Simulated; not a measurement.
# The interstitial O_i (void) in MgF2 (P4_2/mnm) at charge −1, part 2 of 2

How does the lattice of MgF2 (P4_2/mnm) respond to O_i (void) at charge −1, and which states lie at the filling edge? The model is a cell of 72 host atoms with 1 O put in.

Plane-wave PAW DFT, PBEsol; relaxation and single points of a defect supercell at fixed charge in a uniform background.

So far: The starting structure; Geometry, PBEsol.

**2. Geometry, PBEsol (continued)**

Level of this step: plane-wave PAW DFT, PBEsol; relaxation of all atoms of a defect supercell at fixed charge in a uniform background; PAW set soft_1.

Step by step:

| step | energy less that of the first step (eV) | largest force component (eV/Å) |
| --- | --- | --- |
| 1 | 0.0000 | 5.3685 |
| 2 | -4.1441 | 2.6232 |
| 3 | -6.3568 | 0.8948 |
| 4 | -6.9796 | 0.3930 |
| 5 | -7.1644 | 0.2270 |
| 6 | -7.2002 | 0.3741 |
| 7 | -7.2620 | 0.1266 |
| 8 | -7.3092 | 0.3966 |
| 9 | -7.3585 | 0.4309 |
| 10 | -7.4506 | 0.2521 |
| 11 | -7.4797 | 0.1469 |
| 12 | -7.4861 | 0.0441 |
| 13 | -7.4865 | 0.0055 |

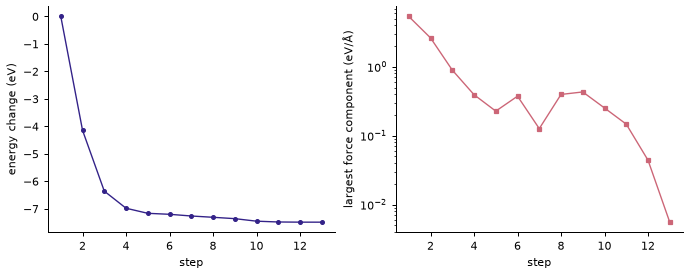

Energy and largest force along the relaxation.

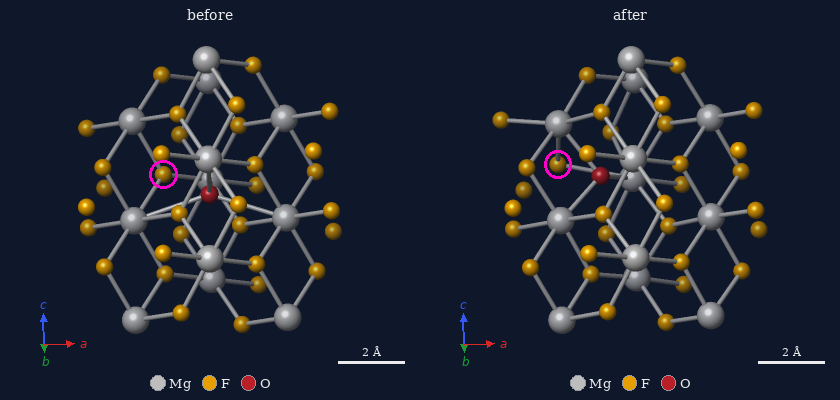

Before and after: the atoms that start within 5 Å of the centre. F45, which moves most, is ringed if it is among them. Bonds to atoms that aren't drawn are left out.

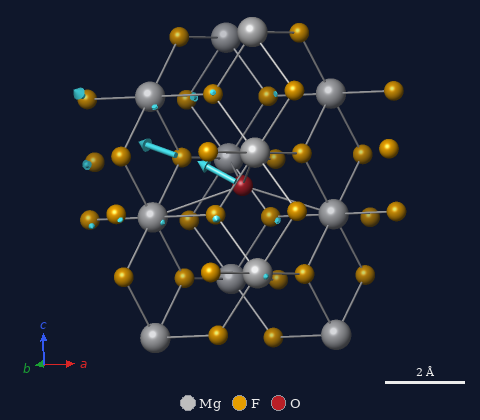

Displacements in the relaxation from the typed sites near the centre, scaled, the mean shift taken out; the longest in the cell stands for 1.47 Å. Bonds to atoms that aren't drawn are left out.

The atoms that moved most (Å, from the sites as typed, ahead of the random displacement, the mean shift of all atoms taken out):

| atom | dx | dy | dz | length |
| --- | --- | --- | --- | --- |
| F45 | -0.926 | 1.056 | 0.439 | 1.472 |
| O73 | -1.018 | 0.532 | 0.629 | 1.310 |
| F48 | -0.314 | -0.332 | 0.187 | 0.493 |
| F65 | -0.176 | 0.266 | -0.062 | 0.325 |
| F64 | 0.203 | 0.164 | 0.066 | 0.269 |
| Mg62 | 0.222 | -0.097 | 0.041 | 0.245 |
| F40 | -0.011 | -0.158 | -0.080 | 0.177 |
| F6 | 0.120 | 0.069 | -0.060 | 0.151 |

The largest force component ends at 0.0055 eV/Å, within the tolerance of 0.02 eV/Å. The energy fell by 7.49 eV, counted from the randomly displaced start.

Neighbours of O73 at the end:

| atom | distance (Å) |
| --- | --- |
| Mg37 | 1.986 |
| Mg26 | 1.992 |
| F45 | 2.031 |
| Mg43 | 2.058 |
| F40 | 2.566 |
| F46 | 2.647 |
| F47 | 2.667 |
| F6 | 2.685 |

**3. Single point**

Defect states can disperse in a cell of this size, so the energy is taken again at a 2×2×2 shifted mesh, on the relaxed structure. This run also reports how far each state near the gap is spread, and the spin density at the nuclei.

The sampling is now a 2×2×2 shifted mesh.

Contents of qm1_M1.point/input.yaml:

```yaml
crystal:
  checkpoint: "../qm1_M1.relax.run"
  host: checkpoint
total_charge: -1
basis:
  ecutwfc: 420
  xc_grid: 2
hamiltonian:
  xc: pbesol
  pseudopotentials: { kind: paw, paw: { folder: soft_1 }, xc_functional: pbe }
kpoints:
  mp_grid: { grid: [2, 2, 2], shift: [0.5, 0.5, 0.5] }
magnetization:
  spin_polarized: true
  initial_magnetization: 1
  spin_locking: { lock_magnetization: hard }
scf:
  occupations: { method: fermi_dirac, width: 0.01 }
  max_iter: 60
output:
  forces: true
  eigenvalues: true
  charged_corrections:
    epsilon: [2.03, 2.03, 2.06]
    static_epsilon: [5.73, 5.73, 4.84]
    defect_position: [0.0, 0.25, 0.25]
  eigenstates: { localisation: true }
  populations: true
  efg: {}
checkpoint:
  read: "../qm1_M1.relax.run"
  write: "../qm1_M1.point.run"
  compress: false
  write_wavefunctions: false
  write_every: 100000
```

Launch:

```sh
dft run input.yaml --threads 4 --pin off --max-ram 7536MiB --backend cpu --events-out ev --progress --plain --runs-dir out
```

Numbers of over 12 decimals in the logs are rounded to 6 here.

Log:

```text
[...]
crystal.checkpoint: the structure is that of <dir>, a `relax` run, at its step 13: its result, under pbesol at a charge of -1 e; 73 atoms read, 0 with a starting moment; crystal.structure_sha256 for this input is
[...]
Crystal: 73 atoms, lattice volume = 791.292 Å³
Basis set: ecut = 420 eV, 15483 PW (Γ), exchange–correlation on 128×128×128 points (8 copies of the dense FFT grid, shifted against one another)
Bands: 365, of which v1, the nominal top of the filled ones, is band 292 counted from 1 (291 counted from 0)
Symmetry: 1 space group operations
[...]
k-points: 4 of 8 (time reversal used)
[...]
Stability of the state it starts from, as read at its close in the collinear treatment: not read negative (Ritz values of 1 − χ₀K, real part plus size of imaginary part, from 0.94 to 1.1, by its mixing steps under no symmetry); [...]
Starting moments: Σ|m| = 1 μB on 73 of 73 sites; this step starts from the density that it was given
[...]
iter 1 solved again at ethr=3.47e-8 eV; its pass at ethr=3.10e-3 eV (dr2=2.02e-4 eV) is discarded
[...]
SCF iter   4: F=-84980.378536 eV  HF=-84980.378536 eV  |F-HF|=7.28e-10  |Δ(HF+E_count)|=   1.40e-8  Δρ=4.83e-7 (↑3.34e-7 ↓4.83e-7)  dr2=2.49e-9  dr2_m=3.97e-10  M=1.000 μB ∫|m|=1.087 μB  ethr=6.75e-12  ⟨swp⟩=3.0  Hψ=6472  notcnv=0
SCF 1 converged in 4 iterations: F = -84980.378536 eV  dr2 = 2.49e-9
[...]
SCF converged after 4 iterations
Magnetization: 1.0000 μB (292.0000 up, 291.0000 down)
Absolute magnetization: 1.0866 μB (∫|ρ↑−ρ↓|, with the PAW one-centre terms)
[...]
Per-site moments (μB) at R_I (Å): [(-2.2827510866791805e-5, 0.812809), (9.571703577061724e-5, 0.805123), (9.611491405716979e-6, 0.821375), [... 70 left out ...]
Free energy (F): -84980.378536 eV
[...]
Internal energy: -84980.378536 eV  (E = F + TS)
E sigma→0 (E₀):  -84980.378536 eV
Fermi energy:    5.237615 (↑ 7.063760, ↓ 5.206560) eV
[...]
--- Forces (eV/Å), atoms counted from 1 ---
  atom   1  Mg     0.00207972    -0.00443169    -0.00017596
  atom   2  Mg     0.00179258    -0.00058073    -0.00289498
  [... 2 atoms left out ...]
  atom   5  F     -0.00008620     0.00040421     0.00010356
  atom   6  F     -0.00003137     0.00139813    -0.00067328
  [... 1 atom left out ...]
  atom   8  Mg     0.00282853    -0.00252859     0.00200393
  [... 2 atoms left out ...]
  atom  11  F     -0.00422822     0.00106801    -0.00052489
  [... 14 atoms left out ...]
  atom  26  Mg    -0.00331157    -0.00385959     0.00049984
  [... 10 atoms left out ...]
  atom  37  Mg    -0.00385918    -0.00070406     0.00111381
  [... 1 atom left out ...]
  atom  39  F      0.00125826     0.00152424    -0.00029432
  atom  40  F      0.00053197     0.00068135     0.00155775
  [... 32 atoms left out ...]
  atom  73  O     -0.00285372     0.00212006     0.00304380
  max |Σ_I F_I| component: 2.24e-5 eV/Å
--- PAW observables at the nuclei: V_zz in 10²¹ V/m², potentials from the cell's mean, atoms counted from 1 ---
  atom   1  Mg V_zz =    +0.748828   η = 0.1276   by run symmetry: allowed
            electrostatic potential = -1100.187905 V   contact ρ = 7790.617087 e/Å³   contact ρ_s (e/Å³): all electrons -0.001091, valence -0.001066
  [... 6 lines on atoms farther from the defect left out ...]
  atom   5  F  V_zz =    -4.991119   η = 0.3234   by run symmetry: allowed
[...]
atom   6  F  V_zz =    -5.317138   η = 0.4990   by run symmetry: allowed
[...]
atom   8  Mg V_zz =    +0.808373   η = 0.2848   by run symmetry: allowed
[...]
atom  11  F  V_zz =    -5.183959   η = 0.3938   by run symmetry: allowed
[...]
atom  26  Mg V_zz =    -1.511436   η = 0.6866   by run symmetry: allowed
[...]
atom  37  Mg V_zz =    -1.508378   η = 0.2305   by run symmetry: allowed
[...]
atom  39  F  V_zz =    -4.787822   η = 0.4851   by run symmetry: allowed
[...]
atom  40  F  V_zz =    -4.626174   η = 0.2290   by run symmetry: allowed
[...]
atom  73  O  V_zz =   +19.490467   η = 0.0534   by run symmetry: allowed
[...]
F Makov-Payne    = n/a  (the rows are of the electrons' constant alone; dft place-levels tells what screens the charge)
[...]
--- Band table (eV; the first three rows and the last of 8) ---
[...]
[... further k-points left out ...]
--- Löwdin populations: 73 sites ---
  site symbol       q [e]    m [muB]
     0     Mg      8.3470     0.0001
     1     Mg      8.3466     0.0002
  [... 2 atoms left out ...]
     4      F      7.7776     0.0000
     5      F      7.7757     0.0021
  [... 1 atom left out ...]
     7     Mg      8.3476     0.0009
  [... 2 atoms left out ...]
    10      F      7.7727     0.0057
  [... 14 atoms left out ...]
    25     Mg      8.3662    -0.0044
  [... 10 atoms left out ...]
    36     Mg      8.3650    -0.0043
  [... 1 atom left out ...]
    38      F      7.7781    -0.0001
    39      F      7.7719     0.0105
  [... 32 atoms left out ...]
    72      O      6.9037     0.7880
  spilling = 0.004394 (of n_electrons = 583.000000)
```

Wall time 2.8 min (4 threads of Arm Neoverse V1, shared host); peak memory 5.3 GiB; 11 min of CPU time.

In the SCF lines HF is the Harris–Foulkes energy and dr2 the Hartree energy of the density residual, in eV; the loop may stop once dr2 is under the threshold and the program's other checks hold. Hψ counts applications of the Hamiltonian.

Under PBEsol at a 2×2×2 shifted mesh the largest force component on this structure is 0.01 eV/Å.

From eigenstates.tsv, first k-point; energies on the run's zero. The participation number counts the atoms that a state is spread over, of 73; bands count from 0.

| spin | band | energy (eV) | occupation | participation | largest share on | share |
| --- | --- | --- | --- | --- | --- | --- |
| down | 285 | 2.200 | 1.00 | 30.8 | F53 | 0.08 |
| down | 286 | 2.412 | 1.00 | 4.5 | F65 | 0.38 |
| down | 287 | 2.690 | 1.00 | 3.2 | F45 | 0.50 |
| down | 288 | 2.896 | 1.00 | 3.5 | F45 | 0.40 |
| down | 289 | 3.910 | 1.00 | 2.1 | O73 | 0.69 |
| down | 290 | 4.214 | 1.00 | 1.8 | O73 | 0.73 |
| down | 291 | 6.200 | 0.00 | 1.9 | O73 | 0.69 |
| down | 292 | 9.859 | 0.00 | 70.0 | F36 | 0.02 |
| down | 293 | 11.066 | 0.00 | 57.8 | F54 | 0.03 |
| down | 294 | 11.123 | 0.00 | 57.2 | F18 | 0.03 |
| down | 295 | 11.199 | 0.00 | 64.5 | F21 | 0.03 |
| up | 286 | 2.204 | 1.00 | 35.7 | F22 | 0.06 |
| up | 287 | 2.537 | 1.00 | 4.1 | F45 | 0.40 |
| up | 288 | 2.764 | 1.00 | 4.3 | F48 | 0.34 |
| up | 289 | 3.464 | 1.00 | 2.4 | O73 | 0.63 |
| up | 290 | 3.745 | 1.00 | 2.0 | O73 | 0.69 |
| up | 291 | 4.277 | 1.00 | 2.4 | O73 | 0.56 |
| up | 292 | 9.852 | 0.00 | 70.1 | F36 | 0.02 |
| up | 293 | 11.049 | 0.00 | 57.5 | F71 | 0.03 |
| up | 294 | 11.114 | 0.00 | 57.0 | F18 | 0.03 |
| up | 295 | 11.190 | 0.00 | 65.4 | F21 | 0.03 |
| up | 296 | 12.091 | 0.00 | 61.2 | F54 | 0.03 |

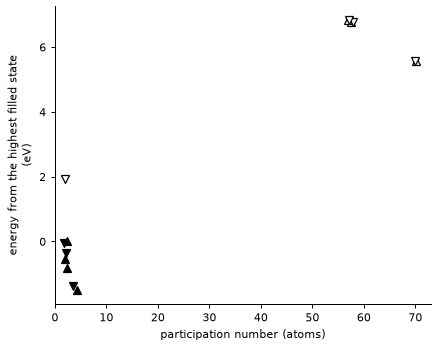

States next to the filling edge at the first k-point: energy against spread. Filled marks are occupied, open marks empty; triangles up and down are the spins.

Under PBEsol at the first k-point of a 2×2×2 shifted mesh, the highest filled state is spin up, spread over 2 of 73 atoms, and the lowest empty one, 1.92 eV above it, is spin down, spread over 2 of 73 atoms.

Valence electrons by atom (Löwdin), nearest atoms first, with the excess over far atoms of the same element, which can also hold differences between inequivalent host sites (the log counts sites from 0):

| atom | distance from the centre (Å) | electrons | excess |
| --- | --- | --- | --- |
| O73 | 1.31 | 6.904 | - |
| F11 | 1.87 | 7.773 | -0.004 |
| F6 | 1.98 | 7.776 | -0.001 |
| F40 | 2.01 | 7.772 | -0.005 |
| Mg26 | 2.39 | 8.366 | 0.018 |
| Mg37 | 2.40 | 8.365 | 0.017 |
| Mg8 | 2.44 | 8.348 | 0.000 |
| Mg1 | 2.47 | 8.347 | -0.001 |

The largest moments in the atoms' spheres: O73 0.66, F45 0.20, F40 0.01, F65 0.01, F11 0.01, F46 0.00 μB.

Contact couplings A = (2/3) μ0 ge μB gN μN ρs / (2S h), for each element's most abundant magnetic isotope:

| atom | isotope | distance from the centre (Å) | contact spin density (e/Å³) | A (MHz) |
| --- | --- | --- | --- | --- |
| F45 | 19F | 3.28 | 0.755 | 470.9 |
| F40 | 19F | 2.01 | 0.0806 | 50.2 |
| F65 | 19F | 5.30 | 0.0452 | 28.2 |
| O73 | 17O | 1.31 | 0.298 | -26.8 |
| F11 | 19F | 1.87 | 0.0406 | 25.3 |
| F47 | 19F | 3.46 | -0.0217 | -13.5 |
| F12 | 19F | 2.90 | -0.0143 | -8.9 |
| F39 | 19F | 2.86 | -0.00981 | -6.1 |
| F42 | 19F | 4.03 | -0.00783 | -4.9 |
| F58 | 19F | 3.45 | -0.00774 | -4.8 |

From the caveats of place-levels on the PBEsol run of this state at a 2×2×2 shifted mesh, each cut to its opening words:

- charge −1 (1 μB): the far atoms show a dipole or second moment of the defect's charge, for which the correction takes or leaves out 0.054 eV: further moments aren't read, and [...]
- charge −1 (1 μB): flagged: stability check not made

**4. Outcome**

```json
{
 "charge": "−1",
 "total moment": "1.00 μB, locked in the input",
 "energy gained in the first finished relaxation of this state as set up": "7.49 eV, from the start as set up",
 "largest displacement from the places given at the start": "1.47 Å",
 "neighbours of O73": "Mg 1.99, Mg 1.99, F 2.03, Mg 2.06, F 2.57, F 2.65, F 2.67, F 2.68 Å",
 "correction by place-levels, image charge and alignment (PBEsol)": "0.20 eV",
 "highest filled state at the first k-point": "spin up, spread over 2 of 73 atoms",
 "lowest empty state at the first k-point": "1.92 eV above it, spin down, spread over 2 of 73 atoms",
 "largest moment in an atom's sphere": "0.66 μB on O73",
 "largest contact hyperfine coupling": "471 MHz (19F, F45)"
}
```

What this shows: At charge −1 the cell relaxes by 7.49 eV from its start (a figure that depends in part on that start) in its first finished relaxation; after the last one (PBEsol) atoms stand up to 1.47 Å from the places given at the start; at the first k-point the highest filled state is spread over 2 of 73 atoms and the lowest empty one lies 1.92 eV above it. place-levels (PBEsol) holds charge −1 at 1 μB, and puts (0/−1) at 3.35 eV and (−1/−2) at 4.64 eV above the valence top, with a gap of 6.89 eV. The energy fell by 7.487 eV from the randomly displaced start; against the sites as typed, F45 ends farthest off, by 1.47 Å, once the mean shift is taken out. O73 ends 1.31 Å from where it was put, so the defect's name tells the start alone. Against a neutral run at the same places, place-levels reads the difference in charge as narrow (1.06 Å where it is widest against the cell, wide from 1.61 Å); the carrier so read can be that of either run. What this leaves open: PBEsol makes the gap too small and tends to spread out bound carriers.

[Logs are printed without paths, hosts, clocks, repeated set-up lines and the standing remarks that a program may print on its own settings, such as how far it seeks lower states.]

[Hosts, paths, dates, database ids (printed as entryN), source tags and the programs' standing remarks are cut or masked in the printed files.]

[A defect's name tells the site on which it was built; relaxed atoms can leave that site.]

[For some hosts the program warned that the k-mesh of the response run may be too coarse for force constants and the static dielectric constant; such warnings are not shown here.]
